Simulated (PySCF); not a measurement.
**C₆H₄F₂: geometry, NMR shifts, spin-spin couplings, electronic excitations and core binding energies**

Wanted: the NMR shifts, spin-spin couplings, electronic excitations and core binding energies of C₆H₄F₂ (`Fc1ccc(F)cc1`), by calculation.

Computed with PySCF 2.14.0, with density-fitted response routines of our own, on a single molecule in the gas phase. Atoms are numbered from 0 throughout.

**Experimental background.**

G. Saielli, R. Bini, A. Bagno, Computational 19F NMR. 2. Organic compounds, RSC Adv. 2014, ESI (exp. from Berger-Braun-Kalinowski 1994 and Everett 1995) reports: 19F shift of F0, F5 against CFCl3 (phase not stated) -120.1 ppm.

From Chong, Molecules 2021, 26, 1947 (electron spectra of vapor-phase indole and four azaindoles), for the gas: C1s binding energy of C2 290.99 eV; C1s binding energy of C1 292.95 eV.

The results are compared with them further down.

## 1. Starting geometry

12 atoms, charge 0, multiplicity 1; geometry from: GFN2-xTB.

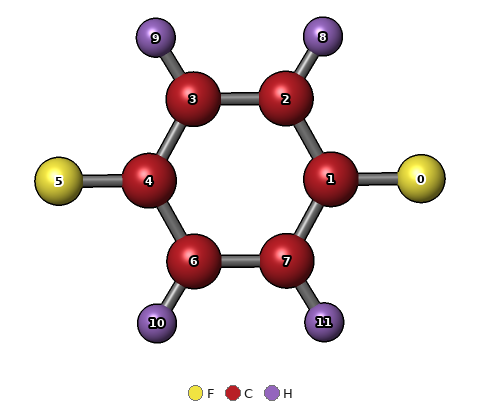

As it starts; fluorine yellow, carbon red, hydrogen purple, atoms numbered; sticks join atoms by distance.

## 2. Relaxing the molecule at PBE0-D3(BJ)/def2-SVP

What the job is given:

```
{"job": {"xc": "PBE0", "basis": "def2-SVP", "d3": "d3bj", "grid": 1, "kind": "geom"}, "charge": 0, "multiplicity": 1}
F     -2.684226    -0.349174    -0.070435
C     -1.348566    -0.175099    -0.036247
C     -0.529338    -1.290477    -0.015920
C      0.841741    -1.112343     0.018728
C      1.349137     0.175263     0.031167
F      2.685041     0.347970     0.064079
C      0.529696     1.290601     0.011389
C     -0.841700     1.112829    -0.022658
H     -0.964899    -2.276735    -0.026956
H      1.513008    -1.955695     0.036231
H      0.965534     2.276585     0.022552
H     -1.514231     1.955590    -0.037957
```

The log of the run:

```text
step   0  E = -429.95090414  max force = 0.018736
step   1  E = -429.95204686  max force = 0.003003
step   2  E = -429.95210580  max force = 0.001064
step   3  E = -429.95211164  max force = 0.000739
step   4  E = -429.95212476  max force = 0.000242
optimisation converged
```

It took 29 s on 1 thread, shared host.

The steps of the relaxation:

```tsv
step	energy from step 0 (eV)	largest force component (eV/Å)
0	0.0000	0.9634
1	-0.0311	0.1544
2	-0.0327	0.0547
3	-0.0329	0.0380
4	-0.0332	0.0124
```

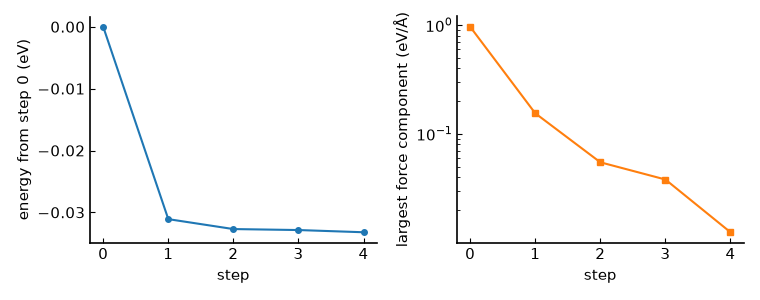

Energy and force, step by step.

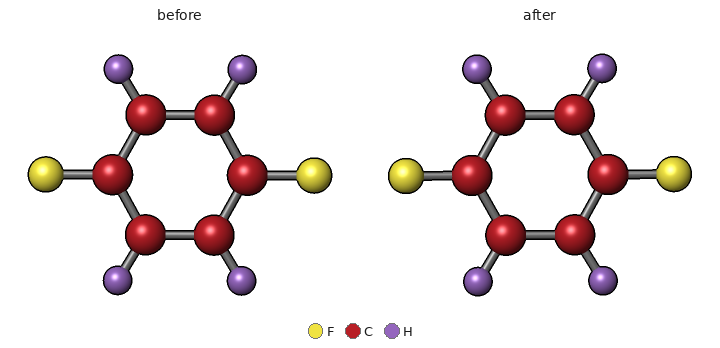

Before and after, at one scale.

Close pairs (by a distance rule), those that changed most:

```tsv
bond	before (Å)	after (Å)	change (Å)
C4–F5	1.347	1.332	-0.015
F0–C1	1.347	1.332	-0.015
C3–H9	1.078	1.091	+0.013
C6–H10	1.078	1.091	+0.013
C2–H8	1.078	1.091	+0.013
C7–H11	1.078	1.091	+0.013
C2–C3	1.383	1.393	+0.010
C6–C7	1.383	1.393	+0.010
```

The end geometry stands in the next job.

```tsv
at the end point	value
point group (found at 0.08 Å tolerance)	D2h
rotational constants (GHz, main isotopes)	5.668, 1.428, 1.141
dipole moment (D)	0.00
```

## 3. NMR shieldings: PBE0/pcSseg-1

What the job is given:

```
{"job": {"kind": "nmr", "xc": "PBE0", "basis": "pcSseg-1"}, "charge": 0, "multiplicity": 1}
F     -2.705440    -0.331592    -0.251798
C     -1.388788    -0.172555    -0.123370
C     -0.571450    -1.295001    -0.053597
C      0.804819    -1.127177     0.079037
C      1.329756     0.158561     0.139245
F      2.646277     0.318623     0.267667
C      0.512688     1.281081     0.069522
C     -0.863626     1.113103    -0.063113
H     -1.020540    -2.288279    -0.103971
H      1.478454    -1.983765     0.136075
H      0.961742     2.274364     0.119892
H     -1.537158     1.969793    -0.120139
```

With the program's defaults for keys left out, this is: GIAO PBE0/pcSseg-1 NMR shielding, non-relativistic, gas phase.

The log of the run:

```text
coarse grid: 11168 points
cycle   1  E = -430.0981012691  dE =  1.425e+00  |g| = 5.791e-01  |ddm| = 3.418e+00
cycle   2  E = -430.0693793827  dE =  2.872e-02  |g| = 7.462e-01  |ddm| = 1.017e+00
cycle   3  E = -430.1553793949  dE = -8.600e-02  |g| = 7.186e-02  |ddm| = 5.909e-01
cycle   4  E = -430.1562735275  dE = -8.941e-04  |g| = 2.802e-02  |ddm| = 6.976e-02
cycle   5  E = -430.1564393255  dE = -1.658e-04  |g| = 7.736e-03  |ddm| = 3.156e-02
cycle   6  E = -430.1564515390  dE = -1.221e-05  |g| = 2.319e-03  |ddm| = 8.922e-03
cycle   7  E = -430.1564526332  dE = -1.094e-06  |g| = 1.124e-04  |ddm| = 1.929e-03
final grid: 111944 points
cycle   8  E = -430.2158929920  dE = -3.347e-05  |g| = 7.048e-03  |ddm| = 3.541e-02
cycle   9  E = -430.2158853565  dE =  7.636e-06  |g| = 9.963e-03  |ddm| = 1.428e-02
cycle  10  E = -430.2159043030  dE = -1.895e-05  |g| = 1.088e-03  |ddm| = 8.580e-03
cycle  11  E = -430.2159045045  dE = -2.016e-07  |g| = 1.430e-04  |ddm| = 1.032e-03
cycle  12  E = -430.2159045078  dE = -3.292e-09  |g| = 2.439e-05  |ddm| = 1.191e-04
cycle  13  E = -430.2159045079  dE = -9.572e-11  |g| = 1.124e-05  |ddm| = 2.733e-05
converged SCF energy = -430.2159045079

GIAO shielding tensors (ppm)
atom      isotropic    diamagn.    paramagn.     s11        s22        s33       span
  0 F      295.760     476.284    -180.524    218.843    295.394    373.044    154.201
  1 C       18.643     251.619    -232.976    -67.997     34.704     89.221    157.218
  2 C       62.604     256.539    -193.935    -21.825     44.293    165.343    187.167
  3 C       62.612     256.549    -193.937    -21.850     44.359    165.327    187.177
  4 C       18.650     251.457    -232.807    -67.980     34.702     89.227    157.207
  5 F      295.730     476.281    -180.551    218.780    295.399    373.011    154.230
  6 C       62.575     256.554    -193.979    -21.922     44.342    165.305    187.227
  7 C       62.550     256.538    -193.988    -21.945     44.298    165.298    187.243
  8 H       24.150      29.601      -5.451     20.652     24.917     26.883      6.231
  9 H       24.150      29.671      -5.520     20.648     24.916     26.886      6.238
 10 H       24.148      29.681      -5.533     20.651     24.909     26.884      6.234
 11 H       24.150      29.617      -5.468     20.648     24.912     26.889      6.241
```

Wall time 12 s (1 thread, shared host).

Shifts follow as δ = σ(reference) − σ, with reference shieldings (ppm) from runs at the same level and on the same kind of geometry: 1H TMS 31.27, 13C TMS 184.4, 19F CFCl3 177.2. The references are single molecules in the gas phase, so shifts against H2O, NH3, PH3, H3PO4 or CFCl3 are not on the usual liquid scales and can be off by tens of ppm. Atoms listed in one row are averaged.

```tsv
atoms	environment	σ (ppm)	δ (ppm)	δ scaled to CDCl3	measured
C1, C4	aromatic carbon bearing fluorine	18.6	165.8	160.5	–
C2, C3, C6, C7	aromatic CH	62.6	121.8	117.8	–
H8, H9, H10, H11	hydrogen on an aromatic CH	24.15	7.12	6.96	–
F0, F5	aryl fluorine	295.7	-118.5	–	-120.1
```

The scaled column applies a straight-line fit of computed shieldings to shifts measured in CDCl3, and one for carbons that bear F (root-mean-square error 0.21 ppm for H, 2.0 ppm for C).

Sources of the measured values: G. Saielli, R. Bini, A. Bagno, Computational 19F NMR. 2. Organic compounds, RSC Adv. 2014, ESI (exp. from Berger-Braun-Kalinowski 1994 and Everett 1995), against CFCl3.

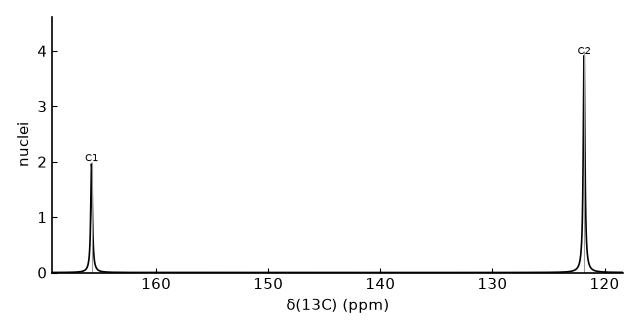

13C lines at the computed shifts, without couplings. Lines are broadened to a width of 0.18 ppm (Lorentzian).

The run also stored atomic charges by several schemes (e):

```tsv
atoms	Mulliken	IAO	Hirshfeld	ESP fit
F0, F5	-0.27	-0.26	-0.08	-0.20
C1, C4	0.33	0.28	0.08	0.34
C2, C3, C6, C7	-0.15	-0.18	-0.06	-0.27
```

ESP fit charges:

```tsv
atom	value (e)
F0	-0.19
C1	0.33
C2	-0.26
C3	-0.27
C4	0.34
F5	-0.20
C6	-0.27
C7	-0.26
H8	0.20
H9	0.20
H10	0.19
H11	0.19
```

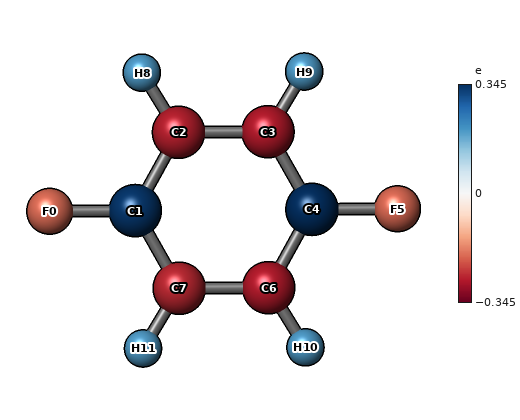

ESP fit charges, as colours on the atoms.

Mayer bond orders: F0–C1 0.90, C1–C2 1.43, C2–C3 1.39, C3–C4 1.43, C4–F5 0.90, C4–C6 1.43, C6–C7 1.39, C7–C1 1.43.

## 4. J couplings: B3LYP/pcJ-1

Settings changed since step 3:

```diff
@@ -1,2 +1,2 @@
-{"job": {"kind": "nmr", "xc": "PBE0", "basis": "pcSseg-1"}, "charge": 0, "multiplicity": 1}
+{"job": {"kind": "j", "xc": "B3LYP", "basis": "pcJ-1"}, "charge": 0, "multiplicity": 1}
 F     -2.705440    -0.331592    -0.251798
```

Level: B3LYP/pcJ-1 indirect spin-spin coupling, non-relativistic, gas phase.

The log of the run:

```text
coarse grid: 11168 points
cycle   1  E = -430.5948111784  dE =  1.323e+00  |g| = 6.401e-01  |ddm| = 3.413e+00
cycle   2  E = -430.5485110806  dE =  4.630e-02  |g| = 8.663e-01  |ddm| = 1.118e+00
cycle   3  E = -430.6607588235  dE = -1.122e-01  |g| = 9.007e-02  |ddm| = 6.488e-01
cycle   4  E = -430.6620336827  dE = -1.275e-03  |g| = 4.086e-02  |ddm| = 8.495e-02
cycle   5  E = -430.6623803179  dE = -3.466e-04  |g| = 1.014e-02  |ddm| = 3.773e-02
cycle   6  E = -430.6624006786  dE = -2.036e-05  |g| = 2.916e-03  |ddm| = 1.076e-02
cycle   7  E = -430.6624023489  dE = -1.670e-06  |g| = 1.265e-04  |ddm| = 2.174e-03
final grid: 111944 points
cycle   8  E = -430.7306044394  dE = -1.670e-04  |g| = 6.923e-03  |ddm| = 2.469e-02
cycle   9  E = -430.7305940936  dE =  1.035e-05  |g| = 1.049e-02  |ddm| = 1.203e-02
cycle  10  E = -430.7306129200  dE = -1.883e-05  |g| = 8.680e-04  |ddm| = 8.132e-03
cycle  11  E = -430.7306130081  dE = -8.807e-08  |g| = 4.055e-04  |ddm| = 1.032e-03
cycle  12  E = -430.7306130423  dE = -3.422e-08  |g| = 2.809e-05  |ddm| = 3.075e-04
cycle  13  E = -430.7306130424  dE = -1.021e-10  |g| = 1.536e-05  |ddm| = 2.657e-05
converged SCF energy = -430.7306130424

Indirect spin-spin couplings (Hz)
  i      j    bonds     total        FC       PSO       DSO        SD
  0 F    1 C    1   -311.858  -307.811    -9.165     0.899     4.219
  0 F    2 C    2     21.448    33.351   -16.378    -0.132     4.607
  0 F    3 C    3      5.141     7.776     0.099    -0.333    -2.401
  0 F    4 C    4      5.555     1.272    -1.622    -0.235     6.139
  0 F    5 F    5     25.030     8.544    -1.641    -1.087    19.214
  0 F    6 C    3      5.210     7.827     0.113    -0.333    -2.398
  0 F    7 C    2     21.703    33.583   -16.351    -0.131     4.603
  0 F    8 H    3      7.803    11.331    -2.606    -0.084    -0.838
  0 F    9 H    4      3.807     4.045     1.247    -1.362    -0.123
  0 F   10 H    4      3.796     4.030     1.250    -1.362    -0.123
  0 F   11 H    3      7.915    11.445    -2.608    -0.081    -0.840
  1 C    2 C    1     76.718    83.269    -6.871     0.320         -
  1 C    3 C    2      2.141     2.170    -0.069     0.040         -
  1 C    4 C    3      8.637     7.990     0.569     0.078         -
  1 C    5 F    4      5.553     1.271    -1.623    -0.235     6.140
  1 C    6 C    2      2.136     2.165    -0.069     0.040         -
  1 C    7 C    1     76.751    83.304    -6.873     0.320         -
  1 C    8 H    2     -4.898    -3.760    -0.988    -0.150         -
  1 C    9 H    3     11.057    11.131     0.311    -0.386         -
  1 C   10 H    3     11.032    11.106     0.312    -0.386         -
  1 C   11 H    2     -4.895    -3.757    -0.988    -0.150         -
  2 C    3 C    1     66.022    72.763    -6.992     0.252         -
  2 C    4 C    2      2.134     2.164    -0.069     0.040         -
  2 C    5 F    3      5.194     7.817     0.109    -0.333    -2.400
  2 C    6 C    3      2.678     2.727    -0.058     0.008         -
  2 C    7 C    2      7.349     7.271     0.082    -0.004         -
  2 C    8 H    1    171.383   170.177     0.251     0.954         -
  2 C    9 H    2      0.155     1.297    -0.857    -0.286         -
  2 C   10 H    4     -1.310    -1.234     0.343    -0.419         -
  2 C   11 H    3      5.428     5.458     0.468    -0.498         -
  3 C    4 C    1     76.762    83.314    -6.872     0.320         -
  3 C    5 F    2     21.621    33.505   -16.357    -0.131     4.604
  3 C    6 C    2      7.349     7.272     0.082    -0.005         -
  3 C    7 C    3      2.683     2.732    -0.058     0.008         -
  3 C    8 H    2      0.162     1.304    -0.856    -0.286         -
  3 C    9 H    1    171.377   170.171     0.251     0.955         -
  3 C   10 H    3      5.429     5.459     0.468    -0.498         -
  3 C   11 H    4     -1.306    -1.231     0.343    -0.419         -
  4 C    5 F    1   -311.787  -307.749    -9.162     0.899     4.225
  4 C    6 C    1     76.704    83.256    -6.872     0.320         -
  4 C    7 C    2      2.136     2.165    -0.069     0.040         -
  4 C    8 H    3     11.039    11.113     0.311    -0.386         -
  4 C    9 H    2     -4.894    -3.756    -0.988    -0.150         -
  4 C   10 H    2     -4.888    -3.749    -0.988    -0.150         -
  4 C   11 H    3     11.050    11.124     0.311    -0.386         -
  5 F    6 C    2     21.565    33.461   -16.368    -0.132     4.605
  5 F    7 C    3      5.182     7.807     0.107    -0.333    -2.400
  5 F    8 H    4      3.799     4.035     1.249    -1.362    -0.123
  5 F    9 H    3      7.881    11.410    -2.607    -0.082    -0.839
  5 F   10 H    3      7.847    11.377    -2.608    -0.083    -0.839
  5 F   11 H    4      3.812     4.047     1.249    -1.362    -0.123
  6 C    7 C    1     65.972    72.715    -6.994     0.252         -
  6 C    8 H    4     -1.310    -1.234     0.343    -0.419         -
  6 C    9 H    3      5.432     5.463     0.468    -0.498         -
  6 C   10 H    1    171.465   170.260     0.250     0.954         -
  6 C   11 H    2      0.146     1.288    -0.857    -0.285         -
  7 C    8 H    3      5.436     5.466     0.468    -0.498         -
  7 C    9 H    4     -1.308    -1.232     0.343    -0.419         -
  7 C   10 H    2      0.166     1.309    -0.857    -0.286         -
  7 C   11 H    1    171.330   170.124     0.251     0.955         -
  8 H    9 H    3     10.124    10.325     0.148    -0.348         -
  8 H   10 H    5      0.260     0.391     1.693    -1.824         -
  8 H   11 H    4      2.997     3.122     1.840    -1.966         -
  9 H   10 H    4      2.995     3.121     1.840    -1.966         -
  9 H   11 H    5      0.259     0.390     1.693    -1.824         -
 10 H   11 H    3     10.118    10.318     0.147    -0.347         -
```

Wall time 43 s (1 thread, shared host).

A choice of the couplings up to four bonds, sorted by the number of bonds, with means over like pairs; isotopes 13C, 19F, 1H:

```tsv
pair	bonds	J (Hz)	Fermi contact (Hz)	dihedral (°)	measured size
F0–C1	1	-311.8	-307.8	–	242.0
C2–H8	1	171.4	170.2	–	–
C1–C2	1	76.7	83.3	–	–
C2–C3	1	66.0	72.7	–	–
F0–C2	2	21.6	33.5	–	24.3
C2–C7	2	7.3	7.3	–	–
C1–H8	2	-4.9	-3.8	–	–
C1–C3	2	2.1	2.2	–	–
C1–H9	3	11.0	11.1	-180	–
H8–H9	3	10.1	10.3	0	–
C1–C4	3	8.6	8.0	–	–
F0–H8	3	7.9	11.4	0	–
C2–H11	3	5.4	5.5	-180	–
F0–C3	3	5.2	7.8	180	8.5
C2–C6	3	2.7	2.7	–	–
F0–C4	4	5.6	1.3	–	3.8
F0–H9	4	3.8	4.0	–	–
H8–H11	4	3.0	3.1	–	–
C2–H10	4	-1.3	-1.2	–	–
```

Measured values: liquid or solution; F. J. Weigert, PhD thesis, Caltech 1968 (Carbon-13 magnetic resonance spectroscopy).

The spin-dipole term was solved for some atoms only; pairs without it lack that part.

Joined with the shifts from before (PBE0/pcSseg-1, scaled to CDCl3), the couplings predict the line list below for 400 MHz. H–H couplings in it are scaled by factors fitted to measured ones, so they differ from the table.

1H NMR δ 6.96 (m, 4H).

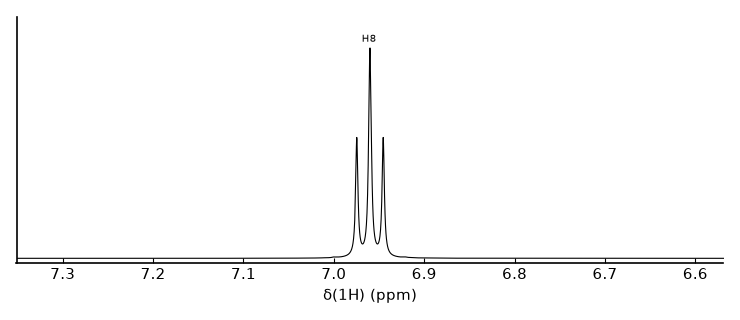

Simulated proton spectrum at 400 MHz, by exact diagonalisation of each spin system; lines 1.2 Hz wide, exchangeable protons uncoupled.

## 5. Excited states and response: B3LYP/def2-SVPD

Settings changed since step 4:

```diff
@@ -1,2 +1,2 @@
-{"job": {"kind": "j", "xc": "B3LYP", "basis": "pcJ-1"}, "charge": 0, "multiplicity": 1}
+{"job": {"kind": "uv", "xc": "B3LYP", "basis": "def2-SVPD", "ip": true}, "charge": 0, "multiplicity": 1}
 F     -2.705440    -0.331592    -0.251798
```

Method: TDDFT B3LYP/def2-SVPD, vertical, gas phase, core orbitals frozen in the response.

The log of the run:

```text
coarse grid: 11168 points
cycle   1  E = -430.2978427543  dE =  1.301e+00  |g| = 5.736e-01  |ddm| = 8.177e+00
cycle   2  E = -430.2552702135  dE =  4.257e-02  |g| = 7.794e-01  |ddm| = 1.837e+00
cycle   3  E = -430.3578214594  dE = -1.026e-01  |g| = 8.305e-02  |ddm| = 8.880e-01
cycle   4  E = -430.3590272595  dE = -1.206e-03  |g| = 3.289e-02  |ddm| = 2.303e-01
cycle   5  E = -430.3592681445  dE = -2.409e-04  |g| = 8.543e-03  |ddm| = 8.517e-02
cycle   6  E = -430.3592832786  dE = -1.513e-05  |g| = 2.859e-03  |ddm| = 2.450e-02
cycle   7  E = -430.3592850722  dE = -1.794e-06  |g| = 9.553e-05  |ddm| = 6.386e-03
final grid: 111944 points
cycle   8  E = -430.4288718245  dE = -3.728e-05  |g| = 5.966e-03  |ddm| = 2.206e-01
cycle   9  E = -430.4288620914  dE =  9.733e-06  |g| = 9.528e-03  |ddm| = 2.491e-02
cycle  10  E = -430.4288790777  dE = -1.699e-05  |g| = 6.614e-04  |ddm| = 1.348e-02
cycle  11  E = -430.4288791669  dE = -8.922e-08  |g| = 1.295e-04  |ddm| = 1.516e-03
cycle  12  E = -430.4288791707  dE = -3.759e-09  |g| = 2.559e-05  |ddm| = 5.412e-04
cycle  13  E = -430.4288791708  dE = -9.675e-11  |g| = 1.468e-05  |ddm| = 9.845e-05
converged SCF energy = -430.4288791708

Static polarisability (au): isotropic 68.219, principal 41.636 79.676 83.345

Singlet excitations
state   eV       nm        f      main configurations
  1   5.1476    240.9   0.03567   H->L 0.80, H-1->L+1 0.19
  2   6.0626    204.5   0.00350   H->L+1 0.60, H-1->L 0.39
  3   6.7803    182.9   0.00000   H->L+2 0.99
  4   7.0056    177.0   0.54326   H-1->L 0.58, H->L+1 0.38
  5   7.1316    173.9   0.00000   H->L+5 0.99
  6   7.1868    172.5   0.52640   H-1->L+1 0.78, H->L 0.18
  7   7.2385    171.3   0.00001   H->L+3 1.00
  8   7.2444    171.1   0.01477   H->L+4 0.99
  9   7.4900    165.5   0.00000   H-1->L+2 0.99
 10   7.5535    164.1   0.00447   H-2->L 0.99

Triplet excitations (Tamm-Dancoff, eV): 4.1261 4.2018 4.7253 5.6019
Vertical ionisation energy (delta-SCF) = 9.2163 eV
```

Wall time 60 s (1 thread, shared host).

Frontier orbitals and where they lie:

```tsv
orbital	eV	atoms
HOMO−3	-10.16	C3 13 %, C2 13 %, C7 13 %
HOMO−2	-9.95	C1 11 %, C4 11 %, C2 10 %
HOMO−1	-7.77	C6 20 %, C2 20 %, C7 20 %
HOMO	-7.00	C1 20 %, C4 20 %, F5 10 %
LUMO	-1.11	C2 19 %, C6 19 %, C7 19 %
LUMO+1	-0.50	C4 21 %, C1 21 %, C7 10 %
LUMO+2	0.70	C2 12 %, C3 12 %, C6 12 %
```

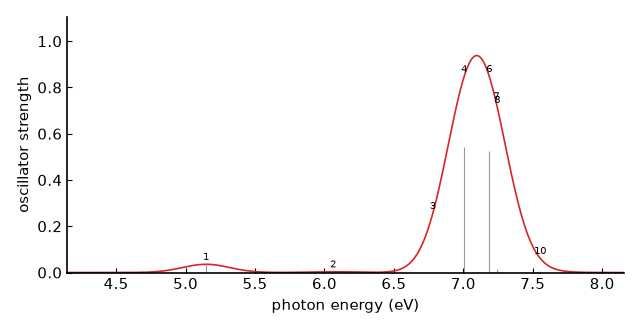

Absorption spectrum from the 10 singlet states computed; above the last one it falls off for lack of states. Lines are broadened to a width of 0.40 eV (Gaussian).

Ground-state properties from the same run:

```tsv
property	computed
dipole moment (D)	0.00
polarisability (Å³)	10.11
HOMO–LUMO gap (eV)	5.89
−ε(HOMO) (eV)	7.00
```

## 6. NMR shieldings: WP04/pcSseg-2

Settings changed since step 5:

```diff
@@ -1,2 +1,2 @@
-{"job": {"kind": "uv", "xc": "B3LYP", "basis": "def2-SVPD", "ip": true}, "charge": 0, "multiplicity": 1}
+{"job": {"kind": "nmr", "xc": "WP04", "basis": "pcSseg-2", "pop": false}, "charge": 0, "multiplicity": 1}
 F     -2.705440    -0.331592    -0.251798
```

With the program's defaults for keys left out, this is: GIAO WP04/pcSseg-2 NMR shielding, non-relativistic, gas phase.

The log of the run:

```text
coarse grid: 11168 points
cycle   1  E = -439.7016003011  dE =  1.277e+00  |g| = 1.029e+00  |ddm| = 3.632e+00
cycle   2  E = -439.5316673282  dE =  1.699e-01  |g| = 1.496e+00  |ddm| = 2.005e+00
cycle   3  E = -439.8563696268  dE = -3.247e-01  |g| = 1.924e-01  |ddm| = 1.339e+00
cycle   4  E = -439.8635257920  dE = -7.156e-03  |g| = 5.019e-02  |ddm| = 1.649e-01
cycle   5  E = -439.8640697215  dE = -5.439e-04  |g| = 1.553e-02  |ddm| = 3.811e-02
cycle   6  E = -439.8641181311  dE = -4.841e-05  |g| = 5.736e-03  |ddm| = 1.521e-02
cycle   7  E = -439.8641251691  dE = -7.038e-06  |g| = 3.649e-04  |ddm| = 3.990e-03
final grid: 111944 points
cycle   8  E = -439.8679038241  dE = -1.740e-04  |g| = 8.408e-03  |ddm| = 8.588e-02
cycle   9  E = -439.8678853012  dE =  1.852e-05  |g| = 1.330e-02  |ddm| = 1.393e-02
cycle  10  E = -439.8679183902  dE = -3.309e-05  |g| = 1.456e-03  |ddm| = 8.255e-03
cycle  11  E = -439.8679187072  dE = -3.169e-07  |g| = 4.208e-04  |ddm| = 1.701e-03
cycle  12  E = -439.8679187419  dE = -3.474e-08  |g| = 7.089e-05  |ddm| = 3.173e-04
cycle  13  E = -439.8679187425  dE = -5.908e-10  |g| = 4.120e-05  |ddm| = 7.489e-05
cycle  14  E = -439.8679187429  dE = -4.484e-10  |g| = 7.837e-06  |ddm| = 3.377e-05
converged SCF energy = -439.8679187429

GIAO shielding tensors (ppm)
atom      isotropic    diamagn.    paramagn.     s11        s22        s33       span
  0 F      300.059     471.652    -171.593    223.225    307.039    369.913    146.688
  1 C       -0.302     254.574    -254.876    -87.126     15.663     70.557    157.683
  2 C       46.577     254.860    -208.283    -40.388     27.290    152.828    193.216
  3 C       46.585     254.938    -208.353    -40.416     27.356    152.814    193.231
  4 C       -0.292     254.566    -254.859    -87.103     15.662     70.564    157.667
  5 F      300.033     471.624    -171.591    223.168    307.039    369.890    146.722
  6 C       46.552     254.959    -208.407    -40.486     27.342    152.799    193.285
  7 C       46.521     254.859    -208.338    -40.515     27.291    152.788    193.302
  8 H       24.684      30.057      -5.372     21.571     24.656     27.827      6.256
  9 H       24.684      30.149      -5.465     21.569     24.655     27.830      6.262
 10 H       24.682      30.164      -5.482     21.570     24.649     27.828      6.257
 11 H       24.684      30.074      -5.390     21.568     24.651     27.833      6.264
```

Run time: 47 s. Hardware: 1 thread, shared host.

This run: δ C1 172.4, C2 125.5, F0 -122.7, H8 6.93 ppm (means over like atoms).

(Part 1 of 2 ends here.)
